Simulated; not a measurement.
# TiAl: 6 runs along one coordinate

System: TiAl (2 atoms in the cell).
Method: DFT PBE, scalar-relativistic, plane waves, PAW, PAW set soft_1, no spin polarisation.

The 6 runs differ only in the geometry, by a strain of the cell at fixed fractional positions. Against run 4, the strain is εxx = η and εyy = η. The structure derives from an entry of the Crystallography Open Database.

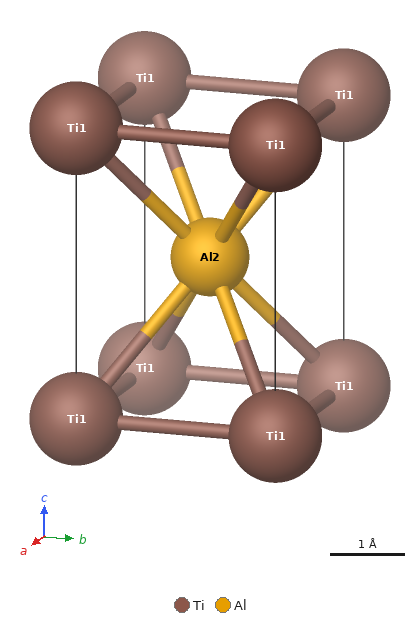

Figure 1. The structure of run 4 (ball-and-stick view of the cell of the calculation, seen slightly off an axis; atoms are numbered from 1 in the order of the input).

## Input of run 4
```yaml
crystal:
  lattice:
    - [2.8593149991, 0.0, 0.0]
    - [0.0, 2.8593149991, 0.0]
    - [0.0, 0.0, 4.0766621385]
  atoms:
    - { symbol: Ti, position: [0.0, 0.0, 0.0] }
    - { symbol: Al, position: [0.5, 0.5, 0.5] }
basis:
  ecutwfc: 520.0
kpoints:
  mp_grid: { grid: [16, 16, 12] }
hamiltonian:
  xc: pbe
  pseudopotentials: { kind: paw, paw: { folder: soft_1 } }
scf:
  occupations: { method: gaussian, width: 0.15 }
output:
  forces: true
  stress: true
  eigenvalues: true
```

Command:
```bash
dft run input.yaml --threads 1 --pin off --max-ram 2048MiB --backend cpu --events-out ev --progress --plain --runs-dir out
```

Lattice vectors (Å) and fractional positions of run 4:
```
   2.859315    0.000000    0.000000
   0.000000    2.859315    0.000000
   0.000000    0.000000    4.076662
Ti  0.000000  0.000000  0.000000
Al  0.500000  0.500000  0.500000
```

Run 5 differs from it as follows:
```diff
-    - [2.8593149991, 0.0, 0.0]
-    - [0.0, 2.8593149991, 0.0]
+    - [2.8971269215, 0.0, 0.0]
+    - [0.0, 2.8971269215, 0.0]
```

## Results, with one run withheld

| run | strain parameter η (%) | free energy per atom, from the lowest run given (meV) | pressure (GPa) |
| --- | --- | --- | --- |
| 1 | −5.2600 | 42.00 | 10.85 |
| 2 | −3.9475 | 15.93 | 6.84 |
| 3 | −2.6251 | 0.72 | 3.23 |
| 4 | 0.0000 | 0.00 | −2.83 |
| 5 | 1.3224 | ? | ? |
| 6 | 2.6350 | 33.25 | −7.62 |

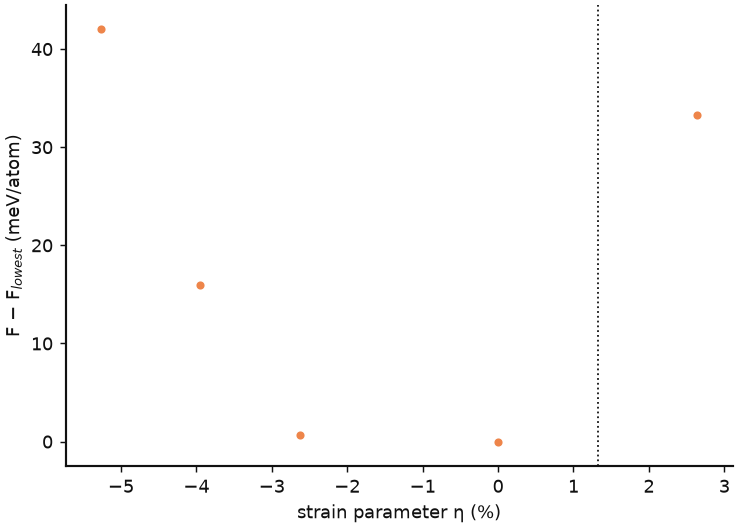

Figure 2. Free energy per atom of the runs given; the dotted line marks run 5.

Estimate the energy of run 5 from the others.

A cubic polynomial in the coordinate, fitted to the 5 runs given, misses them by at most 0.01 meV per atom. With x = η + 1.8395, it reads F = −3.4314 − 3.0505 x + 2.7843 x² − 0.060443 x³ (meV per atom). At run 5 it gives 12.85 meV per atom, and the run itself gives 12.83. The fit has its minimum at η = −1.2816 %.

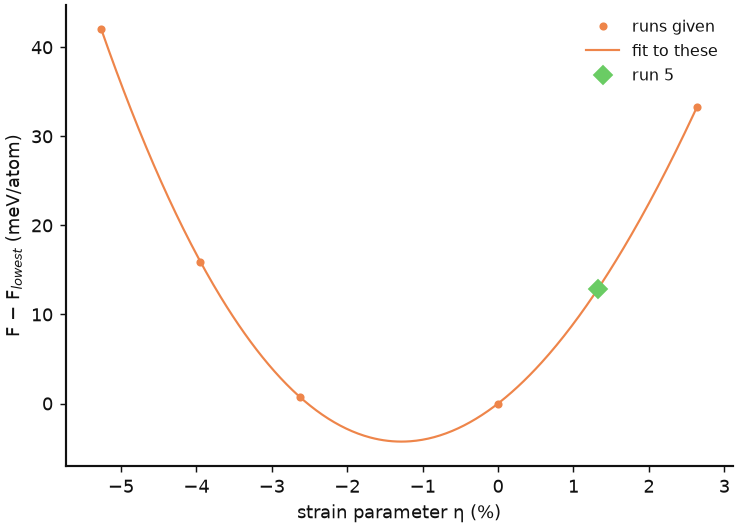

Figure 3. The fit and the withheld run.

## Output, shortened to warnings, some set-up lines, iterations and results (run 5)
```
Basis set: ecut = 520 eV, 927 PW (Γ), exchange–correlation on 48×48×64 points (8 copies of the dense FFT grid, shifted against one another)
Symmetry: 16 space group operations
k-points: 315 of 3072
Initial density: superposition of atomic densities (chi_scale 0.1, normalization cell, long waves kept (reshape's long-wave potential 0.00 eV rms))
[...]
SCF iter   1: F=—  HF=-3038.161754 eV  |F-HF|=—  |Δ(HF+E_count)|=         —  Δρ=4.19e-2  dr2=5.80e-1  ethr=3.10e-3  ⟨swp⟩=4.8  Hψ=18766  notcnv=0
SCF iter   2: F=—  HF=-3038.036147 eV  |F-HF|=—  |Δ(HF+E_count)|=   1.26e-1  Δρ=2.27e-2  dr2=1.98e-1  ethr=3.10e-3  ⟨swp⟩=2.0  Hψ=7583  notcnv=0  defer=33
SCF iter   3: F=—  HF=-3037.961377 eV  |F-HF|=—  |Δ(HF+E_count)|=   7.48e-2  Δρ=2.69e-3  dr2=4.05e-3  ethr=1.32e-3  ⟨swp⟩=2.0  Hψ=6215  notcnv=0  defer=35
SCF iter   4: F=—  HF=-3037.960613 eV  |F-HF|=—  |Δ(HF+E_count)|=   7.64e-4  Δρ=7.80e-4  dr2=2.89e-4  ethr=2.70e-5  ⟨swp⟩=1.9  Hψ=5744  notcnv=0  defer=26
SCF iter   5: F=—  HF=-3037.960555 eV  |F-HF|=—  |Δ(HF+E_count)|=   5.80e-5  Δρ=2.02e-4  dr2=1.92e-5  ethr=1.93e-6  ⟨swp⟩=2.0  Hψ=4701  notcnv=0  defer=26
SCF iter   6: F=—  HF=-3037.960560 eV  |F-HF|=—  |Δ(HF+E_count)|=   4.49e-6  Δρ=4.14e-5  dr2=5.38e-7  ethr=1.28e-7  ⟨swp⟩=2.3  Hψ=4925  notcnv=0  defer=25
SCF iter   7: F=-3037.960560 eV  HF=-3037.960560 eV  |F-HF|=1.41e-9  |Δ(HF+E_count)|=   4.12e-8  Δρ=4.43e-6  dr2=5.57e-9  ethr=6.67e-10  ⟨swp⟩=5.3  Hψ=16454  notcnv=0
SCF 1 converged in 7 iterations: F = -3037.960560 eV  dr2 = 5.57e-9
SCF converged after 7 iterations
Free energy (F): -3037.960560 eV
Harris-Foulkes:  -3037.960560 eV  (|F-HF|=1.41e-9)
Internal energy: -3037.939292 eV  (E = F + TS)
E sigma→0 (E₀):  -3037.949926 eV
Entropy (-TS):   -0.021268 eV (-10.634 meV/atom)
Fermi energy:    10.266147 eV
--- Per-component energies (eV) ---
  E_band       = -176.078502
  E_kinetic    = 302.278853
  E_local      = -1155.500250  (includes V_loc(G=0)·N_el)
  E_nonlocal   = 71.008714
  E_hartree    = 478.651195
  E_xc         = -153.459678
  E_vxc        = -174.111133  (∫ρ·V_xc dr)
  E_paw        = -1511.599446  (= ΣΔE_a)
  E_vpaw       = -177.057493  (= ΣTr[D̂ρ^β])
  E_aug_tail   = -0.000028  (compensation charges beyond the density's cutoff)
  E_ewald      = -1069.318653
  E_smearing   = -0.021268  (= −TS)
  E_closure    = 0.000000  (closes the sum)
  Σ components = -3037.960560   (vs F -3037.960560, Δ=0.00e0)
--- Forces (eV/Å), atoms counted from 1 ---
  atom   1  Ti    -0.00000000     0.00000000     0.00000000
  atom   2  Al     0.00000000    -0.00000000    -0.00000000
  max |Σ_I F_I| component: 1.12e-30 eV/Å
--- Stress (GPa, compression-positive) ---
       -6.043824       0.000000       0.000000
        0.000000      -6.043824       0.000000
        0.000000       0.000000      -4.062100
  P = ⅓ Tr σ = -5.3832 GPa (-53.832 kbar)
```

Cost: 6 timed runs behind this (PBE single point; inputs of 2 atoms) took 4.1 to 4.6 s of wall time each (median 4.5 s), on one thread of Intel Xeon 6975P-C (Granite Rapids). The hosts were shared, and the program was a development build.
